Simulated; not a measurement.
# LaNi2Ge2: elastic constants, part 2 of 4

The task, for LaNi2Ge2: find the equilibrium cell, tighten the relaxation for response calculations and compute the elastic constants.

DFT LDA, scalar-relativistic, plane waves, PAW. The steps go on from the part before.

**3. Full relaxation**

The input, input.yaml:

```yaml
crystal:
  lattice:
    - [-2.0921672571, 2.0921672571, 4.9407751216]
    - [2.0921672571, -2.0921672571, 4.9407751216]
    - [2.0921672571, 2.0921672571, -4.9407751216]
  atoms:
    - { symbol: La, position: [0.0, 0.0, 0.0] }
    - { symbol: Ni, position: [0.25, 0.75, 0.5] }
    - { symbol: Ni, position: [0.75, 0.25, 0.5] }
    - { symbol: Ge, position: [0.63660588, 0.63660588, 0.0] }
    - { symbol: Ge, position: [0.36339412, 0.36339412, 0.0] }
basis:
  ecutwfc: 420
kpoints:
  mp_grid: { grid: [12, 12, 12] }
hamiltonian:
  xc: lda
scf:
  occupations: { method: gaussian, width: 0.1 }
output:
  forces: true
  stress: true
  eigenvalues: true
  write_density: true
  write_potential: true
  elf: true
  volumetric_format: npy
relax:
  adjacent_minimum: "off"
  f_tol: 0.005
  max_steps: 80
  cell: { stress_tol: 0.05 }
```

The run is started by

```sh
$ dft run input.yaml --threads 2 --pin off --max-ram 5120MiB --backend cpu --events-out ev --progress --plain --runs-dir out
```

What it wrote:

```text
Warning: RAYON_NUM_THREADS=2 ignored (pool sized by the plan → 2); use --threads N
Engine: dft, x86_64-unknown-linux-gnu
Pseudopotentials: kind: paw
Pseudopotential: La, paw, valence charge 11, recommended cutoff 420 eV (normal), La.paw
Pseudopotential: Ni, paw, valence charge 18, recommended cutoff 420 eV (normal), Ni.paw
Pseudopotential: Ge, paw, valence charge 14, recommended cutoff 420 eV (normal), Ge.paw
Functional definition: SPW92
  exchange = slater_x
  correlation = pw_c
Crystal: 5 atoms, lattice volume = 86.506 Å³
Basis set: ecut = 420 eV, 1661 PW (Γ)
Bands: 45, of which v1, the nominal top of the filled ones, is band 38 counted from 1 (37 counted from 0)
Symmetry: 16 space group operations
Space group: I4/mmm (ITA 139), of the structure as read, at distance tolerance 4.4e-5 Å
k-points: 163 of 1728
Non-local potential: La, projectors of the file, l = 0: 3, l = 1: 2, l = 2: 2, l = 3: 3
Non-local potential: Ni, projectors of the file, l = 0: 3, l = 1: 2, l = 2: 3, l = 3: 1
Non-local potential: Ge, projectors of the file, l = 0: 2, l = 1: 2, l = 2: 3, l = 3: 1
PAW form: soft (Blöchl's): semilocal exchange-correlation on the pseudo side does not see the compensation charge
PAW frozen core: La, regenerated for the run's functional, and the local potential with it (the file was generated under x = pbe(κ = 0.804, μ = 0.2195149727645171), c = pbe(β = 0.06672455060314922))
PAW frozen core: Ni, regenerated for the run's functional, and the local potential with it (the file was generated under x = pbe(κ = 0.804, μ = 0.2195149727645171), c = pbe(β = 0.06672455060314922))
PAW frozen core: Ge, regenerated for the run's functional, and the local potential with it (the file was generated under x = pbe(κ = 0.804, μ = 0.2195149727645171), c = pbe(β = 0.06672455060314922))
PAW one-centre angular grid: La, 590 points (default); XC on 64 Gauss nodes
PAW one-centre angular grid: Ni, 590 points (default); XC on 64 Gauss nodes
PAW one-centre angular grid: Ge, 590 points (default); XC on 64 Gauss nodes
Initial density: superposition of atomic densities (neutral atoms: chi_scale 0, normalization atom), corrected by the library's trained network
Initial wavefunctions: pseudopotential atomic-orbital guess
Functional: x = slater, c = lda
SCF iter   1: F=—  HF=-26057.963379 eV  |F-HF|=—  |Δ(HF+E_count)|=         —  Δρ=9.52e-3  dr2=3.85e-2  ethr=1.77e-3  ⟨swp⟩=5.8  Hψ=25101  notcnv=0
preconditioner: auto → Kerker (q_TF=auto, 2.664 Å⁻¹)  [metal: Δε(μ)=0.008 eV  Ē_g=13.729 eV  σ=0.100 eV  W_gap=0.05  n_scr=32 (ndim 8)  ℏωp=30.1 eV  f_vac=0.000  D(μ)=4.35/eV (n_scr^D=36)]
SCF iter   2: F=—  HF=-26057.952974 eV  |F-HF|=—  |Δ(HF+E_count)|=   1.04e-2  Δρ=3.37e-3  dr2=1.28e-2  ethr=5.13e-5  ⟨swp⟩=2.0  Hψ=15603  notcnv=0  defer=353
SCF iter   3: F=—  HF=-26057.950249 eV  |F-HF|=—  |Δ(HF+E_count)|=   2.72e-3  Δρ=1.62e-3  dr2=3.15e-3  ethr=1.70e-5  ⟨swp⟩=2.0  Hψ=8894  notcnv=0  defer=353
SCF iter   4: F=—  HF=-26057.949345 eV  |F-HF|=—  |Δ(HF+E_count)|=   9.04e-4  Δρ=3.13e-4  dr2=4.99e-5  ethr=4.20e-6  ⟨swp⟩=2.2  Hψ=13120  notcnv=0  defer=353
SCF iter   5: F=—  HF=-26057.949325 eV  |F-HF|=—  |Δ(HF+E_count)|=   2.00e-5  Δρ=1.20e-4  dr2=1.07e-5  ethr=6.65e-8  ⟨swp⟩=2.0  Hψ=12153  notcnv=0  defer=353
SCF iter   6: F=—  HF=-26057.949320 eV  |F-HF|=—  |Δ(HF+E_count)|=   5.30e-6  Δρ=4.77e-5  dr2=2.63e-6  ethr=1.42e-8  ⟨swp⟩=2.5  Hψ=13552  notcnv=0  defer=353
SCF iter   7: F=—  HF=-26057.949319 eV  |F-HF|=—  |Δ(HF+E_count)|=   4.75e-7  Δρ=1.39e-5  dr2=1.55e-7  ethr=3.51e-9  ⟨swp⟩=2.3  Hψ=11265  notcnv=0  defer=353
SCF iter   8: F=-26057.949319 eV  HF=-26057.949319 eV  |F-HF|=4.39e-9  |Δ(HF+E_count)|=   3.59e-8  Δρ=2.75e-6  dr2=6.64e-9  ethr=1.33e-10  ⟨swp⟩=14.5  Hψ=52599  notcnv=0
SCF 1 converged in 8 iterations: F = -26057.949319 eV  dr2 = 6.64e-9
relax step   1: F+E_penalty+E_count = -26057.94931940 eV  Δ(F+E_penalty+E_count) = +0.000e0 eV  max|allowed force component| = 1.303e-1 eV/Å  Δτ_max = 0.0000 Å  P = -6.030 GPa  Ω = 86.506 Å³  (8 SCF iters, dr2 threshold 1.00e-7 eV, accepted)
Crystal: 5 atoms, lattice volume = 81.374 Å³
Basis set: ecut = 420 eV, 1629 PW (Γ)
Initial density: handed on by an earlier stage of this run
Initial wavefunctions: those handed on with the density
iter 1 solved again at ethr=8.30e-5 eV; its pass at ethr=3.10e-3 eV (dr2=6.23e-2 eV) is discarded
SCF iter   1: F=—  HF=-26058.035243 eV  |F-HF|=—  |Δ(HF+E_count)|=         —  Δρ=9.24e-3  dr2=6.38e-2  ethr=8.30e-5  ⟨swp⟩=2.0  Hψ=35697  notcnv=0
preconditioner: auto → Kerker (q_TF=auto, 2.691 Å⁻¹)  [metal: Δε(μ)=0.009 eV  Ē_g=13.882 eV  σ=0.100 eV  W_gap=0.05  n_scr=32 (ndim 8)  ℏωp=31.1 eV  f_vac=0.000  D(μ)=4.33/eV (n_scr^D=36)]
SCF iter   2: F=—  HF=-26058.028948 eV  |F-HF|=—  |Δ(HF+E_count)|=   6.29e-3  Δρ=2.22e-3  dr2=6.01e-3  ethr=8.30e-5  ⟨swp⟩=2.0  Hψ=9036  notcnv=0
SCF iter   3: F=—  HF=-26058.027633 eV  |F-HF|=—  |Δ(HF+E_count)|=   1.32e-3  Δρ=9.27e-4  dr2=1.28e-3  ethr=8.01e-6  ⟨swp⟩=2.0  Hψ=12093  notcnv=0
SCF iter   4: F=—  HF=-26058.027419 eV  |F-HF|=—  |Δ(HF+E_count)|=   2.14e-4  Δρ=3.83e-4  dr2=1.08e-4  ethr=1.70e-6  ⟨swp⟩=2.0  Hψ=11624  notcnv=0
SCF iter   5: F=—  HF=-26058.027398 eV  |F-HF|=—  |Δ(HF+E_count)|=   2.13e-5  Δρ=1.06e-4  dr2=9.22e-6  ethr=1.44e-7  ⟨swp⟩=2.0  Hψ=12082  notcnv=0
SCF iter   6: F=—  HF=-26058.027390 eV  |F-HF|=—  |Δ(HF+E_count)|=   7.58e-6  Δρ=4.85e-5  dr2=1.97e-6  ethr=1.23e-8  ⟨swp⟩=2.1  Hψ=12617  notcnv=0
SCF iter   7: F=-26058.027390 eV  HF=-26058.027391 eV  |F-HF|=2.39e-7  |Δ(HF+E_count)|=   4.29e-7  Δρ=1.59e-5  dr2=2.98e-7  ethr=6.67e-10  ⟨swp⟩=12.4  Hψ=66182  notcnv=0
SCF 2 converged in 7 iterations: F = -26058.027390 eV  dr2 = 2.98e-7
  Residual-converged pass: ⟨swp⟩=1.0  Hψ=7988  notcnv=0  max |occ|·‖R‖ = 7.1e-9 eV (tolerance 1.0e-8 eV)  dr2=2.98e-7  dr2_onsite=1.78e-8  max |Δocc| = 2.1e-10
relax step   2: F+E_penalty+E_count = -26058.02739038 eV  Δ(F+E_penalty+E_count) = -7.807e-2 eV  max|allowed force component| = 2.270e-1 eV/Å  Δτ_max = 0.0358 Å  P = +0.867 GPa  Ω = 81.374 Å³  energy of the carried Pulay correction = +1.423e-3 eV  (7 SCF iters, dr2 threshold 5.00e-7 eV, accepted)
Crystal: 5 atoms, lattice volume = 82.297 Å³
iter 1 solved again at ethr=5.11e-6 eV; its pass at ethr=3.10e-3 eV (dr2=3.83e-3 eV) is discarded
SCF iter   1: F=—  HF=-26058.033978 eV  |F-HF|=—  |Δ(HF+E_count)|=         —  Δρ=2.13e-3  dr2=3.87e-3  ethr=5.11e-6  ⟨swp⟩=1.9  Hψ=33547  notcnv=0
preconditioner: auto → Kerker (q_TF=auto, 2.686 Å⁻¹)  [metal: Δε(μ)=0.005 eV  Ē_g=13.947 eV  σ=0.100 eV  W_gap=0.03  n_scr=32 (ndim 8)  ℏωp=30.9 eV  f_vac=0.000  D(μ)=4.29/eV (n_scr^D=36)]
SCF iter   2: F=—  HF=-26058.033639 eV  |F-HF|=—  |Δ(HF+E_count)|=   3.39e-4  Δρ=6.70e-4  dr2=5.67e-4  ethr=5.11e-6  ⟨swp⟩=1.3  Hψ=7470  notcnv=0
SCF iter   3: F=—  HF=-26058.033546 eV  |F-HF|=—  |Δ(HF+E_count)|=   9.33e-5  Δρ=2.53e-4  dr2=1.14e-4  ethr=7.56e-7  ⟨swp⟩=2.3  Hψ=12159  notcnv=0
SCF iter   4: F=—  HF=-26058.033531 eV  |F-HF|=—  |Δ(HF+E_count)|=   1.45e-5  Δρ=1.00e-4  dr2=8.05e-6  ethr=1.52e-7  ⟨swp⟩=2.0  Hψ=10927  notcnv=0
SCF iter   5: F=—  HF=-26058.033529 eV  |F-HF|=—  |Δ(HF+E_count)|=   2.05e-6  Δρ=2.12e-5  dr2=4.43e-7  ethr=1.07e-8  ⟨swp⟩=2.0  Hψ=12592  notcnv=0
SCF iter   6: F=-26058.033529 eV  HF=-26058.033529 eV  |F-HF|=1.15e-7  |Δ(HF+E_count)|=   3.58e-7  Δρ=1.56e-5  dr2=2.03e-7  ethr=5.91e-10  ⟨swp⟩=11.4  Hψ=61532  notcnv=0
SCF 3 converged in 6 iterations: F = -26058.033529 eV  dr2 = 2.03e-7
  Residual-converged pass: ⟨swp⟩=1.0  Hψ=7987  notcnv=0  max |occ|·‖R‖ = 7.1e-9 eV (tolerance 1.0e-8 eV)  dr2=2.03e-7  dr2_onsite=8.93e-8  max |Δocc| = 8.4e-11
relax step   3: F+E_penalty+E_count = -26058.03352862 eV  Δ(F+E_penalty+E_count) = -6.138e-3 eV  max|allowed force component| = 9.586e-2 eV/Å  Δτ_max = 0.0157 Å  P = -0.393 GPa  Ω = 82.297 Å³  energy of the carried Pulay correction = +1.161e-3 eV  (6 SCF iters, dr2 threshold 5.00e-7 eV, accepted)
[... 12 lines left out ...]
relax step   4: F+E_penalty+E_count = -26058.03436088 eV  Δ(F+E_penalty+E_count) = -8.323e-4 eV  max|allowed force component| = 3.719e-2 eV/Å  Δτ_max = 0.0050 Å  P = -0.194 GPa  Ω = 82.236 Å³  energy of the carried Pulay correction = +1.178e-3 eV  (6 SCF iters, dr2 threshold 5.00e-7 eV, accepted)
[... 11 lines left out ...]
relax step   5: F+E_penalty+E_count = -26058.03457291 eV  Δ(F+E_penalty+E_count) = -2.120e-4 eV  max|allowed force component| = 6.182e-4 eV/Å  Δτ_max = 0.0029 Å  P = +0.002 GPa  Ω = 82.159 Å³  energy of the carried Pulay correction = +1.200e-3 eV  (6 SCF iters, dr2 threshold 1.53e-7 eV, accepted)
Initial wavefunctions: pseudopotential atomic-orbital guess (no wavefunctions were taken with the density)
iter 1 solved again at ethr=2.07e-7 eV; its pass at ethr=3.10e-3 eV (dr2=1.55e-4 eV) is discarded
SCF iter   1: F=—  HF=-26058.033399 eV  |F-HF|=—  |Δ(HF+E_count)|=         —  Δρ=7.39e-5  dr2=1.00e-6  ethr=2.07e-7  ⟨swp⟩=4.0  Hψ=45943  notcnv=0
preconditioner: auto → Kerker (q_TF=auto, 2.687 Å⁻¹)  [metal: Δε(μ)=0.001 eV  Ē_g=13.932 eV  σ=0.100 eV  W_gap=0.01  n_scr=32 (ndim 8)  ℏωp=30.9 eV  f_vac=0.000  D(μ)=4.32/eV (n_scr^D=36)]
SCF iter   2: F=—  HF=-26058.033400 eV  |F-HF|=—  |Δ(HF+E_count)|=   1.06e-6  Δρ=5.71e-5  dr2=1.04e-6  ethr=1.34e-9  ⟨swp⟩=2.2  Hψ=12960  notcnv=0
SCF iter   3: F=—  HF=-26058.033400 eV  |F-HF|=—  |Δ(HF+E_count)|=   1.55e-8  Δρ=4.75e-6  dr2=3.75e-9  ethr=1.34e-9  ⟨swp⟩=2.0  Hψ=9827  notcnv=0
SCF iter   4: F=—  HF=-26058.033400 eV  |F-HF|=—  |Δ(HF+E_count)|=   8.99e-8  Δρ=4.00e-6  dr2=7.86e-9  ethr=4.99e-12  ⟨swp⟩=3.0  Hψ=15447  notcnv=0
SCF iter   5: F=—  HF=-26058.033400 eV  |F-HF|=—  |Δ(HF+E_count)|=   6.14e-9  Δρ=1.12e-6  dr2=6.56e-10  ethr=4.99e-12  ⟨swp⟩=2.0  Hψ=13323  notcnv=0
SCF iter   6: F=—  HF=-26058.033400 eV  |F-HF|=—  |Δ(HF+E_count)|=  3.02e-10  Δρ=8.78e-7  dr2=5.53e-10  ethr=1.00e-12  ⟨swp⟩=2.0  Hψ=13465  notcnv=0
SCF iter   7: F=-26058.033400 eV  HF=-26058.033400 eV  |F-HF|=7.28e-12  |Δ(HF+E_count)|=  7.64e-11  Δρ=7.40e-8  dr2=5.20e-12  ethr=1.00e-12  ⟨swp⟩=6.0  Hψ=39252  notcnv=0
SCF 6 converged in 7 iterations: F = -26058.033400 eV  dr2 = 5.20e-12
relax step   6: F+E_penalty+E_count = -26058.03339956 eV  Δ(F+E_penalty+E_count) = +1.173e-3 eV  max|allowed force component| = 9.077e-4 eV/Å  Δτ_max = 0.0000 Å  P = +0.004 GPa  Ω = 82.159 Å³  stress off target by 2.48e-2 GPa  SCF on the basis re-selected at this cell (its energy is not comparable with the rows above)  (7 SCF iters)
basis re-selected at this cell: Δ(F+E_penalty+E_count) = +1.173e-3 eV, ΔP = +0.002 GPa vs the last step (what re-selecting the basis moved, of the pressure what is left beyond the Pulay correction that the steps carried, after the strain that the cell walked since its last selection, with what the two solves' SCF thresholds leave and, on support functions, any second-order correction that the steps lacked; it is no measure of the basis error at this ecutwfc). This SCF's stress stands 2.48e-2 GPa from its target on what of the cell is left free (relax.cell.stress_tol is 5.00e-2 GPa) and its largest allowed force component is 9.08e-4 eV/Å (relax.f_tol is 5.00e-3 eV/Å): within both
SCF converged after 7 iterations
Free energy (F): -26058.033400 eV
Harris-Foulkes:  -26058.033400 eV  (|F-HF|=7.28e-12)
Internal energy: -26058.011776 eV  (E = F + TS)
E sigma→0 (E₀):  -26058.022588 eV
Entropy (-TS):   -0.021623 eV (-4.325 meV/atom)
Fermi energy:    14.536155 eV
--- Per-component energies (eV) ---
  E_band       = -812.969316
  E_kinetic    = 994.400733
  E_local      = -13893.526749  (includes V_loc(G=0)·N_el)
  E_nonlocal   = 2225.890016
  E_hartree    = 6063.975294
  E_xc         = -463.027316
  E_vxc        = -503.321661  (∫ρ·V_xc dr)
  E_paw        = -12259.403809  (= ΣΔE_a)
  E_vpaw       = -1764.363915  (= ΣTr[D̂ρ^β])
  E_aug_tail   = 0.001502  (compensation charges beyond the density's cutoff)
  E_ewald      = -8731.329057
  E_core_change = 5.007610  (= ΣΔE_core)
  E_smearing   = -0.021623  (= −TS)
  E_closure    = 0.000000  (closes the sum)
  Σ components = -26058.033400   (vs F -26058.033400, Δ=0.00e0)
--- Forces (eV/Å), atoms counted from 1 ---
  atom   1  La     0.00000000     0.00000000     0.00000000
  atom   2  Ni    -0.00000000    -0.00000000     0.00000000
  atom   3  Ni    -0.00000000     0.00000000     0.00000000
  atom   4  Ge     0.00000000    -0.00000000    -0.00090771
  atom   5  Ge     0.00000000    -0.00000000     0.00090771
  max |Σ_I F_I| component: 4.16e-17 eV/Å
--- Stress (GPa, compression-positive) ---
       -0.006903       0.000000      -0.000000
        0.000000      -0.006903       0.000000
       -0.000000       0.000000       0.024762
  P = ⅓ Tr σ = 0.0037 GPa (0.037 kbar)
--- Band table (eV; the first three rows and the last of 163) ---
  k-point 0: bands = ["-87.7423", "-87.7397", "-48.5947", "-48.5912", "-48.5884", "-48.5884", "-48.5693", "-48.5693", "-17.4610", "-9.6489", "-9.5972", "-9.5972", "-9.5522", "-9.5522", "-9.5380", "-9.5361", "-9.5218", "-9.5192", "-9.5037", "-1.2988", "-1.0955", "-1.0955", "3.3874", "7.1131", "9.2450", "11.5590", "11.5590", "11.8317", "12.2215", "12.2215", "12.6427", "12.8478", "13.1429", "13.1429", "13.1936", "13.2704", "13.7214", "14.0828", "15.9993", "15.9993", "16.4851", "17.1755", "17.3101", "17.3229", "17.3229"]
  k-point 1: bands = ["-87.7422", "-87.7397", "-48.5946", "-48.5913", "-48.5885", "-48.5870", "-48.5708", "-48.5692", "-17.4573", "-9.6490", "-9.5979", "-9.5975", "-9.5527", "-9.5518", "-9.5377", "-9.5355", "-9.5218", "-9.5187", "-9.5041", "-1.2917", "-1.1503", "-1.1205", "3.5476", "7.0578", "9.3653", "11.3387", "11.5952", "11.8622", "11.9108", "12.1107", "12.8360", "12.8644", "13.0476", "13.1410", "13.2026", "13.2565", "13.8555", "14.0827", "15.4990", "16.1758", "16.6975", "17.1768", "17.3082", "17.3094", "17.3096"]
  k-point 2: bands = ["-87.7420", "-87.7400", "-48.5942", "-48.5916", "-48.5889", "-48.5832", "-48.5746", "-48.5689", "-17.4473", "-9.6493", "-9.6000", "-9.5983", "-9.5539", "-9.5508", "-9.5368", "-9.5337", "-9.5214", "-9.5175", "-9.5053", "-1.2738", "-1.2727", "-1.1880", "3.9574", "6.9374", "9.5934", "10.9558", "11.1035", "11.7011", "12.0203", "12.0360", "12.8221", "12.9505", "12.9643", "13.0070", "13.1829", "13.5221", "13.9690", "14.1227", "14.8357", "16.5526", "17.0269", "17.1734", "17.2643", "17.2655", "17.2779"]
  k-point 162: bands = ["-87.7423", "-87.7397", "-48.5947", "-48.5911", "-48.5884", "-48.5884", "-48.5693", "-48.5693", "-17.4581", "-9.6537", "-9.6060", "-9.6060", "-9.5434", "-9.5429", "-9.5429", "-9.5308", "-9.5147", "-9.5118", "-9.5108", "-1.5084", "-1.1009", "-1.1009", "4.8815", "5.0840", "10.3884", "11.3422", "11.3422", "11.8542", "12.0964", "12.0964", "12.0987", "12.1086", "13.1930", "13.7213", "13.7531", "13.7531", "14.9374", "15.6900", "16.6126", "16.7240", "16.9611", "16.9611", "17.2161", "17.5683", "17.5683"]
--- Relaxed structure (5 steps of the walk, 5 accepted, 1 SCFs on fresh bases) ---
  F+E_penalty+E_count = -26058.03339956 eV   max|allowed force component| = 9.077e-4 eV/Å   (the final SCF, on the basis selected at the relaxed cell)
  cell:  # Å, volume = 82.1588 Å³
    - [-2.0574740421231, 2.0574740421231, 4.852052621911418]
    - [2.0574740421231, -2.0574740421231, 4.852052621911418]
    - [2.0574740421231, 2.0574740421231, -4.852052621911418]
  atoms:
    - { symbol: La, position: [-2.2821728000844065e-19, -2.2821728000844065e-19, 8.270503605953823e-36] }
    - { symbol: Ni, position: [0.24999999999999997, 0.75, 0.5] }
    - { symbol: Ni, position: [0.75, 0.24999999999999997, 0.5] }
    - { symbol: Ge, position: [0.6353746438750968, 0.6353746438750968, -4.6516937130014566e-36] }
    - { symbol: Ge, position: [0.364625356124903, 0.364625356124903, 3.0038657447059307e-36] }
```

Wall time 2.8 min (2 threads of AMD EPYC 7R43 (Zen 3), shared host); peak memory 0.83 GiB.

The steps of the relaxation:

```csv
step,energy from step 1 (eV/cell),largest force component (eV/Å),pressure (GPa),volume (Å³)
1,0.0000,0.1303,-6.03,86.51
2,-0.0781,0.2270,0.87,81.37
3,-0.0842,0.0959,-0.39,82.30
4,-0.0850,0.0372,-0.19,82.24
5,-0.0853,0.0006,0.00,82.16
6,-0.0841,0.0009,0.00,82.16
```

Step 1 is the start. Step 6 repeats the geometry before it on a plane-wave basis chosen anew for that cell, so its energy need not be comparable with the rows above.

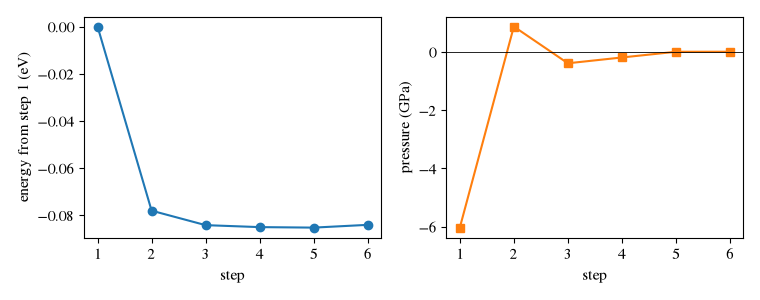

Energy and pressure along the relaxation.

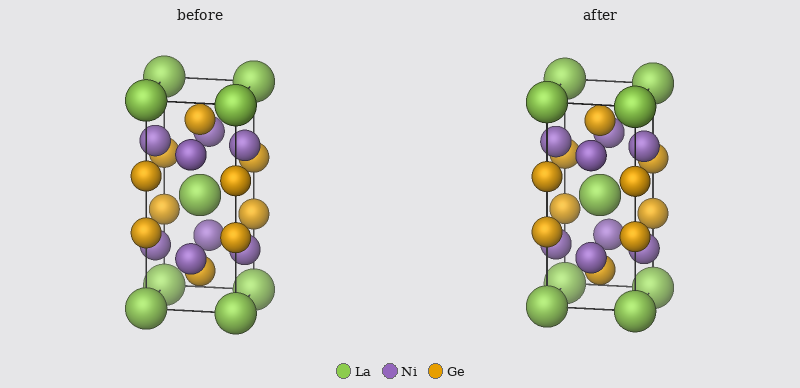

Before and after, at one scale.

Lengths and angles in the start's conventional setting:

|  | before | after | change |
| --- | --- | --- | --- |
| a (Å) | 4.184 | 4.115 | -1.7 % |
| b (Å) | 4.184 | 4.115 | -1.7 % |
| c (Å) | 9.882 | 9.704 | -1.8 % |
| volume (Å³/atom) | 17.30 | 16.43 | -5.0 % |
| shortest distance (Å) | 2.373 | 2.339 | -1.5 % |
| space group (0.01 Å) | I4/mmm | I4/mmm | same |

Forces and stress were held to the start's 16 operations: a distortion of lower symmetry was not tested.

Axes a, b and c in the maps are those of this run's conventional cell (a, b, c = 4.115, 4.115, 9.704 Å).

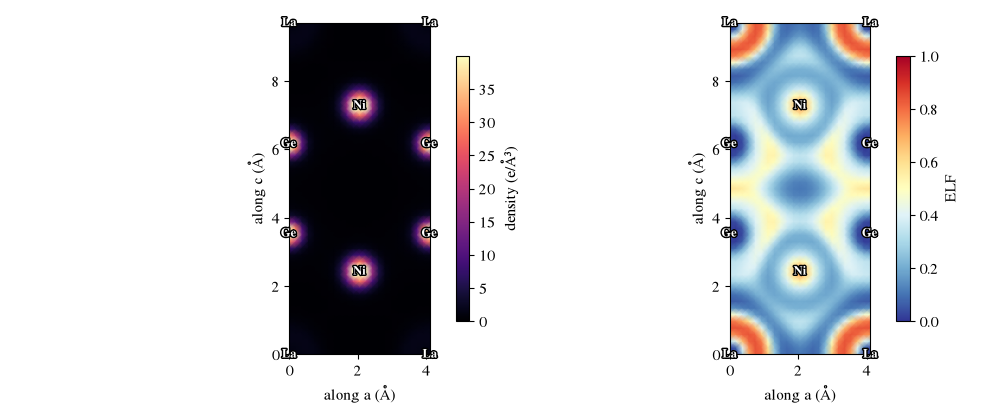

Density (left) and ELF (right) in a lattice plane of the grid's cell (edges 4.11 and 9.70 Å, at 0.000 of the third edge), which holds La and Ni and Ge. Only atoms in the plane are labelled; the density scale stops at 40.00 e/Å³. Both are smooth fields of the valence electrons: close to the nuclei they are not physical.

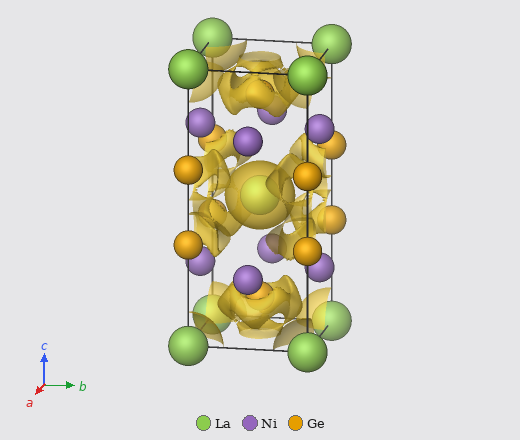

Surface of ELF = 0.48, drawn in one cell.

Maxima of ELF outside the ion cores: 0.58 on the Ge–Ge line, 1.3 Å from Ge; 0.54 beside Ge, off the lines to its neighbours, 1.4 Å from Ge.

[end of part 2 of 4]
